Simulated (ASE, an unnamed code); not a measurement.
# Localised basis functions on ThTi2O6 (C2/m) (72 atoms)

Aim: test how closely localised support functions follow the reference on ThTi2O6 (C2/m) (72 atoms), and at what cost. A setting counts as converged where the r.m.s. difference of forces stays under 1 % of the r.m.s. force.

Calculated with the unnamed code; Kohn-Sham DFT, PBEsol, PAW (set soft_2), plane waves.

### 1. The structure

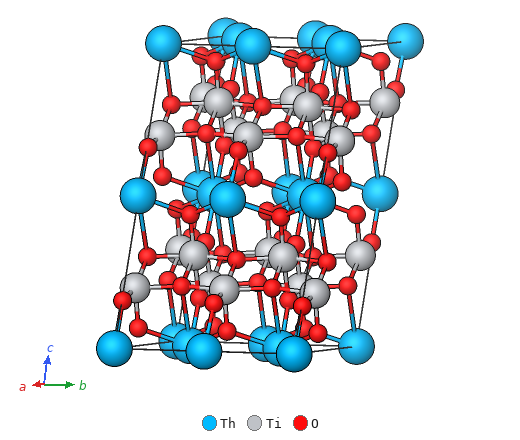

The starting structure, seen slightly off an axis (thorium blue, titanium light grey, oxygen red). Some periodic images of atoms are drawn too.

The cell holds 72 atoms: 8 Th, 16 Ti and 48 O. Its edges and angles: a = 9.822 Å, b = 7.648 Å, c = 14.072 Å, α = 90.0°, β = 118.8°, γ = 90.0°. It derives from ThTi2O6 (C2/m), repeated 1×2×2. ThTi2O6, space group C2/m, structure from the Crystallography Open Database, 1 x 2 x 2 conventional cells; every coordinate displaced by a Gaussian of 0.02 Å.

What the set-up can't give: The Brillouin zone is sampled at Γ only, in a cell whose shortest periodic width is 8 Å. The levels lack spin–orbit coupling, which is large for the heavy elements here.

### 2. Plane-wave single point

This run is the reference for what follows, at a cutoff of 420 eV.

File input.yaml:

```yaml
crystal:
  lattice:
    - [9.822, 0.0, 0.0]
    - [0.0, 7.648, 0.0]
    - [-6.78784, 0.0, 12.32665]
  atoms:
    - { symbol: Th, position: [0.99931, 0.00106, 0.99998] }
    - { symbol: Th, position: [0.49982, 0.25036, 0.00113] }
    - { symbol: Ti, position: [0.81807, 0.00042, 0.19456] }
    - { symbol: Ti, position: [0.17416, 0.00078, 0.30264] }
    - { symbol: Ti, position: [0.3213, 0.24901, 0.19379] }
    - { symbol: Ti, position: [0.67748, 0.25011, 0.30226] }
    - { symbol: O, position: [0.79685, 0.24912, 0.20401] }
    - { symbol: O, position: [0.2023, 0.24769, 0.29505] }
    - { symbol: O, position: [0.30454, 0.00217, 0.20637] }
    - { symbol: O, position: [0.7007, 0.00078, 0.29388] }
    - { symbol: O, position: [0.97324, 0.99493, 0.15606] }
    - { symbol: O, position: [0.02387, 0.00099, 0.34052] }
    - { symbol: O, position: [0.47672, 0.24949, 0.15706] }
    - { symbol: O, position: [0.5249, 0.25048, 0.34124] }
    - { symbol: O, position: [0.66227, 0.00066, 0.05921] }
    - { symbol: O, position: [0.34002, 0.99874, 0.44093] }
    - { symbol: O, position: [0.16368, 0.24949, 0.05727] }
    - { symbol: O, position: [0.83582, 0.24605, 0.43975] }
    - { symbol: Th, position: [0.00021, 0.99632, 0.5006] }
    - { symbol: Th, position: [0.50299, 0.2521, 0.49747] }
    - { symbol: Ti, position: [0.81399, 0.00062, 0.69369] }
    - { symbol: Ti, position: [0.17976, 0.00181, 0.80346] }
    - { symbol: Ti, position: [0.3197, 0.25092, 0.69746] }
    - { symbol: Ti, position: [0.67717, 0.25095, 0.80348] }
    - { symbol: O, position: [0.79393, 0.2499, 0.70429] }
    - { symbol: O, position: [0.19943, 0.25019, 0.79105] }
    - { symbol: O, position: [0.29501, 0.99501, 0.7039] }
    - { symbol: O, position: [0.70252, 0.99865, 0.79248] }
    - { symbol: O, position: [0.97343, 0.99968, 0.65845] }
    - { symbol: O, position: [0.02354, 0.99776, 0.84112] }
    - { symbol: O, position: [0.47258, 0.25051, 0.65766] }
    - { symbol: O, position: [0.52356, 0.25195, 0.84252] }
    - { symbol: O, position: [0.65599, 0.99763, 0.5557] }
    - { symbol: O, position: [0.34162, 0.99779, 0.94279] }
    - { symbol: O, position: [0.16403, 0.25041, 0.55941] }
    - { symbol: O, position: [0.8413, 0.25311, 0.94232] }
    - { symbol: Th, position: [0.00017, 0.49921, 0.99999] }
    - { symbol: Th, position: [0.49965, 0.75308, 0.00169] }
    - { symbol: Ti, position: [0.82354, 0.49801, 0.1972] }
    - { symbol: Ti, position: [0.17906, 0.49908, 0.30373] }
    - { symbol: Ti, position: [0.32363, 0.7483, 0.19611] }
    - { symbol: Ti, position: [0.67862, 0.74661, 0.30482] }
    - { symbol: O, position: [0.79455, 0.75167, 0.20692] }
    - { symbol: O, position: [0.19947, 0.74878, 0.2942] }
    - { symbol: O, position: [0.2993, 0.50006, 0.2075] }
    - { symbol: O, position: [0.70201, 0.49761, 0.29315] }
    - { symbol: O, position: [0.97397, 0.50297, 0.15639] }
    - { symbol: O, position: [0.03024, 0.50762, 0.34456] }
    - { symbol: O, position: [0.4777, 0.74629, 0.15873] }
    - { symbol: O, position: [0.52441, 0.7523, 0.34329] }
    - { symbol: O, position: [0.66203, 0.49514, 0.05721] }
    - { symbol: O, position: [0.34385, 0.50311, 0.44303] }
    - { symbol: O, position: [0.15882, 0.75085, 0.05734] }
    - { symbol: O, position: [0.83853, 0.74993, 0.44072] }
    - { symbol: Th, position: [0.99551, 0.49374, 0.4976] }
    - { symbol: Th, position: [0.50066, 0.752, 0.50162] }
    - { symbol: Ti, position: [0.82134, 0.49335, 0.69822] }
    - { symbol: Ti, position: [0.17831, 0.50195, 0.80246] }
    - { symbol: Ti, position: [0.32083, 0.75121, 0.69677] }
    - { symbol: Ti, position: [0.67807, 0.74938, 0.79858] }
    - { symbol: O, position: [0.79629, 0.75367, 0.70397] }
    - { symbol: O, position: [0.20159, 0.7502, 0.79714] }
    - { symbol: O, position: [0.29531, 0.50055, 0.70573] }
    - { symbol: O, position: [0.70366, 0.50487, 0.7957] }
    - { symbol: O, position: [0.97276, 0.50194, 0.65673] }
    - { symbol: O, position: [0.02637, 0.50178, 0.84429] }
    - { symbol: O, position: [0.47617, 0.74781, 0.65692] }
    - { symbol: O, position: [0.52678, 0.75042, 0.84117] }
    - { symbol: O, position: [0.66256, 0.50428, 0.56046] }
    - { symbol: O, position: [0.33738, 0.50058, 0.94235] }
    - { symbol: O, position: [0.16086, 0.7517, 0.55864] }
    - { symbol: O, position: [0.83968, 0.7531, 0.94316] }
kpoints:
  mp_grid: { grid: [1, 1, 1] }
hamiltonian:
  xc: pbesol
scf:
  occupations: { method: fermi_dirac, width: 0.05 }
output:
  forces: true
  stress: true
  populations: true
  dos:
    method: { smearing: { sigma: 0.15 } }
    de: 0.1
    projected: { site_lists: { O: [O], Th: [Th], Ti: [Ti] } }
  eigenvalues: true
  write_density: true
  write_potential: true
  volumetric_format: npy
```

On the command line:

```bash
$ dft run input.yaml --threads 4 --pin off --max-ram 15872MiB --backend cpu --events-out ev --progress --plain --runs-dir out
```

Numbers of over 12 decimals in the logs are rounded to 6 here.

What it wrote:

```text
Th: projections on atomic orbitals take those of the free atom [Xe 4f14 5d10] 5f0 6s2 6p6 6d2 7s2, of charge +0.00 (hamiltonian.pseudopotentials.projection_atoms); the dataset's partial waves leave at most 9.8e-5 of an orbital's norm unspanned inside its sphere
Engine: dft, aarch64-unknown-linux-gnu
Pseudopotentials: kind: paw
Pseudopotential: Th, paw, valence charge 12, recommended cutoff 420 eV (normal), Th.paw
Pseudopotential: Ti, paw, valence charge 12, recommended cutoff 420 eV (normal), Ti.paw
Pseudopotential: O, paw, valence charge 6, recommended cutoff 420 eV (normal), O.paw
[... 3 lines on functional and potentials left out ...]
Crystal: 72 atoms, lattice volume = 925.961 Å³
Basis set: ecut = 420 eV, 18119 PW (Γ), exchange–correlation on 144×108×192 points (8 copies of the dense FFT grid, shifted against one another)
Bands: 360, of which v1, the nominal top of the filled ones, is band 288 counted from 1 (287 counted from 0)
Symmetry: 1 space group operations
Space group: P1 (ITA 1), of the structure as read, at distance tolerance 9.7e-5 Å
k-points: 1
[... 10 lines on functional and potentials left out ...]
Initial density: superposition of atomic densities (neutral atoms: chi_scale 0, normalization atom), corrected by the library's trained network
Initial wavefunctions: pseudopotential atomic-orbital guess
Functional: x = pbesol(κ = 0.804, μ = 0.123457), c = pbesol(β = 0.046)
SCF iter   1: F=—  HF=-171070.687100 eV  |F-HF|=—  |Δ(HF+E_count)|=         —  Δρ=1.71e-2  dr2=2.22e0  ethr=1.77e-3  ⟨swp⟩=5.0  Hψ=1401  notcnv=0  defer=6
preconditioner: auto → Resta (q_TF=auto, 2.521 Å⁻¹)  ε∞=6.3  [insulator: Δε(μ)=3.002 eV  Ē_g=10.970 eV  σ=0.050 eV  W_gap=1.00  n_scr=236 (ndim 8)  ℏωp=25.4 eV  f_vac=0.075  D(μ)=0.00/eV (n_scr^D=0)  ε∞_Penn≈6.3]
SCF iter   2: F=—  HF=-171070.271930 eV  |F-HF|=—  |Δ(HF+E_count)|=   4.15e-1  Δρ=7.01e-3  dr2=4.03e-1  ethr=3.85e-4  ⟨swp⟩=2.0  Hψ=625  notcnv=0  defer=65
SCF iter   3: F=—  HF=-171070.200205 eV  |F-HF|=—  |Δ(HF+E_count)|=   7.17e-2  Δρ=2.12e-3  dr2=3.18e-2  ethr=7.00e-5  ⟨swp⟩=2.0  Hψ=446  notcnv=0  defer=65
SCF iter   4: F=—  HF=-171070.198615 eV  |F-HF|=—  |Δ(HF+E_count)|=   1.59e-3  Δρ=7.37e-4  dr2=4.24e-3  ethr=5.52e-6  ⟨swp⟩=2.0  Hψ=435  notcnv=0  defer=65
SCF iter   5: F=—  HF=-171070.199646 eV  |F-HF|=—  |Δ(HF+E_count)|=   1.03e-3  Δρ=3.29e-4  dr2=9.97e-4  ethr=7.36e-7  ⟨swp⟩=2.0  Hψ=439  notcnv=0  defer=65
SCF iter   6: F=—  HF=-171070.199607 eV  |F-HF|=—  |Δ(HF+E_count)|=   3.91e-5  Δρ=1.08e-4  dr2=1.24e-4  ethr=1.73e-7  ⟨swp⟩=2.0  Hψ=498  notcnv=0  defer=65
SCF iter   7: F=—  HF=-171070.199717 eV  |F-HF|=—  |Δ(HF+E_count)|=   1.10e-4  Δρ=5.66e-5  dr2=3.28e-5  ethr=2.15e-8  ⟨swp⟩=2.0  Hψ=499  notcnv=0  defer=65
SCF iter   8: F=—  HF=-171070.200340 eV  |F-HF|=—  |Δ(HF+E_count)|=   6.23e-4  Δρ=2.67e-5  dr2=7.27e-6  ethr=5.70e-9  ⟨swp⟩=2.0  Hψ=618  notcnv=0  defer=65
SCF iter   9: F=—  HF=-171070.200343 eV  |F-HF|=—  |Δ(HF+E_count)|=   2.38e-6  Δρ=8.25e-6  dr2=9.32e-7  ethr=1.26e-9  ⟨swp⟩=2.0  Hψ=439  notcnv=0  defer=65
SCF iter  10: F=—  HF=-171070.200343 eV  |F-HF|=—  |Δ(HF+E_count)|=   5.90e-7  Δρ=6.59e-6  dr2=4.16e-7  ethr=1.62e-10  ⟨swp⟩=2.0  Hψ=559  notcnv=0  defer=65
SCF iter  11: F=-171070.200343 eV  HF=-171070.200343 eV  |F-HF|=6.21e-8  |Δ(HF+E_count)|=   2.11e-8  Δρ=3.20e-6  dr2=9.85e-8  ethr=1.74e-11  ⟨swp⟩=18.0  Hψ=3048  notcnv=0
SCF 1 converged in 11 iterations: F = -171070.200343 eV  dr2 = 9.85e-8
  greatest PAW one-centre occupation: 0.999 electrons in one spin orbital (limit 2), on the Ti atom at site 5 (counted from 0), in its partial waves of l = 0
SCF converged after 11 iterations
Free energy (F): -171070.200343 eV
Harris-Foulkes:  -171070.200343 eV  (|F-HF|=6.21e-8)
Internal energy: -171070.200343 eV  (E = F + TS)
E sigma→0 (E₀):  -171070.200343 eV
Fermi energy:    9.989864 eV
--- Per-component energies (eV) ---
  E_band       = -3501.660345
  E_kinetic    = 14591.606008
  E_local      = -39838.264795  (includes V_loc(G=0)·N_el)
  E_nonlocal   = 3656.206021
  E_hartree    = 15371.008510
  E_xc         = -8163.603963
  E_vxc        = -7893.726400  (∫ρ·V_xc dr)
  E_paw        = -118622.738733  (= ΣΔE_a)
  E_vpaw       = -4759.611274  (= ΣTr[D̂ρ^β])
  E_aug_tail   = 0.119200  (compensation charges beyond the density's cutoff)
  E_ewald      = -38069.555188
  E_core_change = 5.022597  (= ΣΔE_core)
  E_smearing   = -0.000000  (= −TS)
  E_closure    = 0.000000  (closes the sum)
  Σ components = -171070.200343   (vs F -171070.200343, Δ=0.00e0)
--- Forces (eV/Å), atoms counted from 1 ---
  atom   1  Th     0.05421040    -0.62650086    -0.29895798
  atom   2  Th     0.07306992     0.35563452    -0.13595002
  atom   3  Ti     1.63679198    -0.34614921     1.46525764
  atom   4  Ti    -0.55582710    -0.38412941    -0.36496436
  atom   5  Ti     1.17108217    -0.19005058     1.12692864
  atom   6  Ti    -1.38587708    -0.48157540    -0.90250063
  atom   7  O     -1.64670716     0.27575532     0.51491998
  atom   8  O      1.73667888     0.40615045    -0.45964886
  atom   9  O     -1.92887161    -0.31654113     0.25672706
  atom  10  O      1.76117781    -0.23581962    -0.39846022
  atom  11  O      0.97730859     0.15367174    -0.98296291
  atom  12  O     -1.51598742     0.05856062     1.47032389
  atom  13  O      0.99642926     0.06860432    -1.13465017
  atom  14  O     -1.02588126     0.11164877     1.16601341
[...]
atom  71  O     -1.07631687    -0.38148177    -1.31523573
  atom  72  O      0.87315940    -0.09597781     0.37050206
  max |Σ_I F_I| component: 2.04e-5 eV/Å
--- Stress (GPa, compression-positive) ---
       -3.219150       0.038034       2.067776
        0.038034      -1.085914      -0.073921
        2.067776      -0.073921       0.889265
  P = ⅓ Tr σ = -1.1386 GPa (-11.386 kbar)
--- Band table (eV) ---
  k-point 0: bands = ["-47.4242", "-47.3396", "-47.3153", "-47.2729", [... 344 levels ...], "13.5954", "13.6067", "13.6368", "13.6475", "13.6571", "13.7182", "13.7268", "13.7502", "13.7622", "13.7806", "13.8285", "13.8441"]
--- Löwdin populations: 72 sites ---
  site symbol       q [e]
     0     Th     10.8174
     1     Th     10.8195
     2     Ti     10.7203
[...]
71      O      6.5476
  spilling = 0.003232 (of n_electrons = 576.000000)
```

Wall time 21 s (4 threads of Arm Neoverse V1, shared host); peak memory 1.3 GiB.

Reading the cycles: dr2 is the Hartree energy of the density residual (eV), the measure of convergence; HF is the Harris–Foulkes estimate of the energy, which meets the free energy F at convergence.

Read from the output:

```
free energy                                      : -171070.2003 eV
free energy per atom                             : -2375.9750 eV/atom
SCF cycles                                       : 11
pressure                                         : -1.139 GPa
r.m.s. force component                           : 0.9157 eV/Å
longest force                                    : 2.598 eV/Å
Fermi energy                                     : 9.99 eV
gap (highest filled to lowest empty level) : 3.123 eV
spilling of the projection                       : 0.003232
```

Neighbours are counted within 2.64 Å (O-Ti), 3.18 Å (O-Th).

Length of the force by element and coordination:

```tsv
element	coordination	atoms	mean length of the force (eV/Å)	spread	least	most
O	all	48	1.61	0.366	0.796	2.24
O	3	32	1.47	0.365	0.796	2.18
O	4	16	1.88	0.151	1.63	2.24
Th	all	8	0.605	0.229	0.188	0.949
Ti	all	16	1.64	0.511	0.768	2.60
```

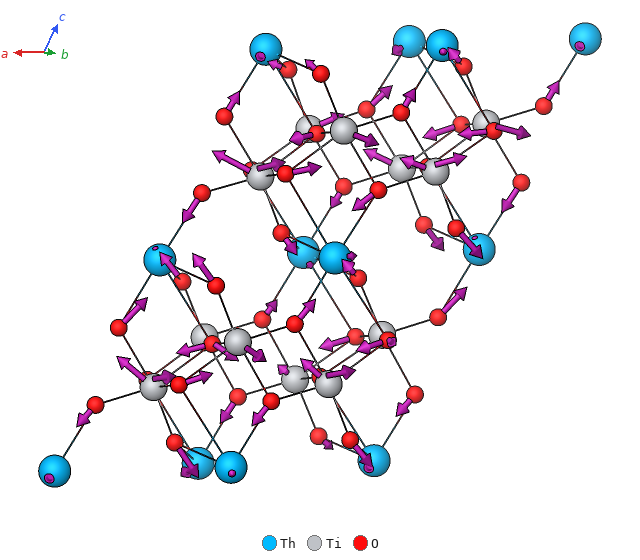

Forces as arrows; the longest in the cell is 2.60 eV/Å. Drawn is a slice 4 Å thick, seen along the normal of the ac plane.

Löwdin charges by element and coordination (they lack the spilled electrons, 0.026 e an atom on average):

```tsv
element	coordination	atoms	mean charge (e)	spread	least	most
O	all	48	-0.589	0.0584	-0.674	-0.507
O	3	32	-0.551	0.0261	-0.594	-0.507
O	4	16	-0.666	0.0062	-0.674	-0.653
Th	all	8	1.19	0.0161	1.16	1.21
Ti	all	16	1.29	0.0057	1.28	1.30
```

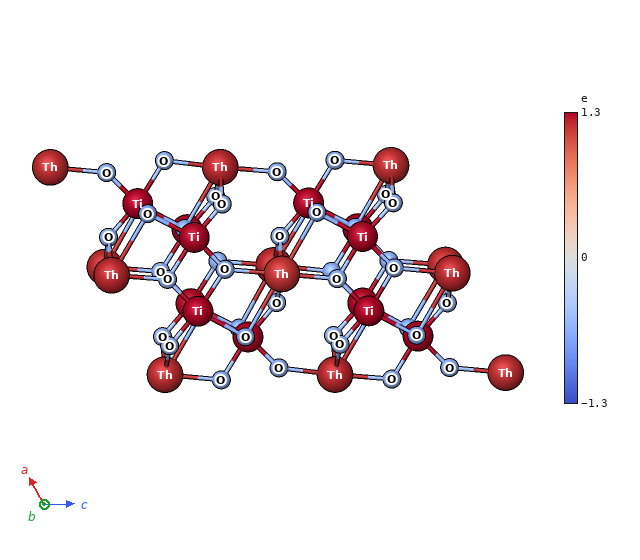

Atoms coloured by Löwdin charge. Drawn is a slice 4 Å thick, seen along the normal of the ac plane.

Density of states as counts of states in windows of 1 eV (from the Fermi level), total and the larger projections:

```tsv
from (eV)	to (eV)	total	O p	Ti d
-10	-7	0.0	0.0	0.0
-7	-6	0.8	0.5	0.1
-6	-5	61.8	42.3	10.7
-5	-4	67.2	48.7	12.3
-4	-3	60.9	48.4	6.1
-3	-2	75.8	67.4	3.1
-2	-1	21.5	19.2	0.5
-1	1	0.0	0.0	0.0
1	2	16.4	1.3	14.0
2	3	70.1	10.2	52.1
```

Between -26 and -10 eV lie 144 more states.

The stored curve holds about 432 of the 576 electrons; the rest, give or take the few that broadening carries across the Fermi level, lie in deeper levels below its range.

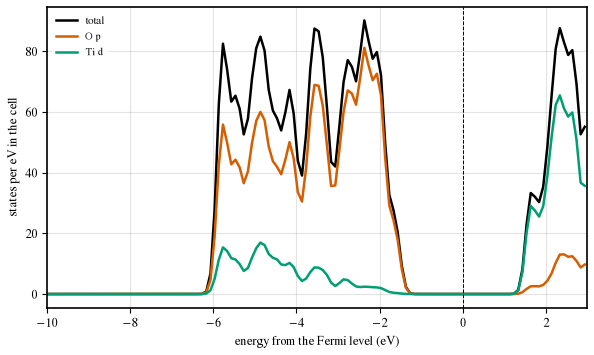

Total and projected density of states, with the broadening of the input.

The levels nearest the highest filled one (over half full), pooled over k-points and spins:

```tsv
level less the highest filled one (eV)	occupation
-0.347	2
-0.322	2
-0.159	2
-0.142	2
-0.0678	2
0	2
3.12	0
3.17	0
3.17	0
3.21	0
3.32	0
3.38	0
```

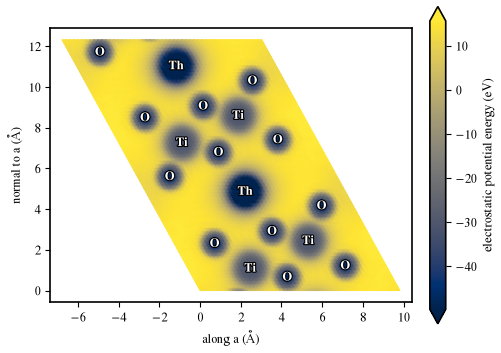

Electrostatic potential energy in the ac plane at fractional y = 0.000, with atoms of Th and Ti and O within 0.2 Å of it. With pseudopotentials it is smooth inside the atoms' cores, unlike the true potential. The map starts off the cell's origin, so that atoms lie inside it.

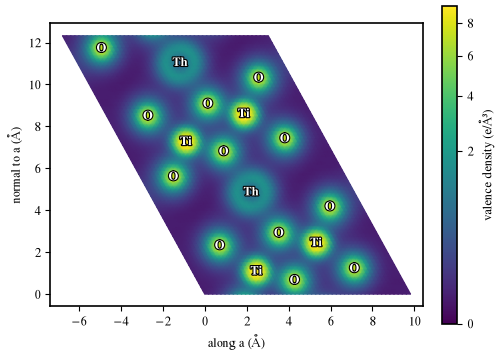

Valence density in the ac plane at fractional y = 0.000, with atoms of Th and Ti and O within 0.2 Å of it. It is the smooth field of the valence electrons, not physical close to the nuclei. The map starts off the cell's origin, so that atoms lie inside it. The colour scale is stretched toward low values.

Mean Löwdin charges: O -0.59, Th +1.19, Ti +1.29 e (they miss 0.32 % of the electrons, so they add up to more than the cell's charge). The largest share in the top eV of filled states is O p (91 % of the projected weight), and in the lowest eV of empty states Ti d (79 % of the projected weight).

[end of part 1 of 2]

[Logs are printed without paths, hosts, clocks, repeated set-up lines and the standing remarks that a program may print on its own settings, such as how far it seeks lower states.]

[Hosts, paths, dates, database ids (printed as entryN), source tags and the programs' standing remarks are cut or masked in the printed files.]
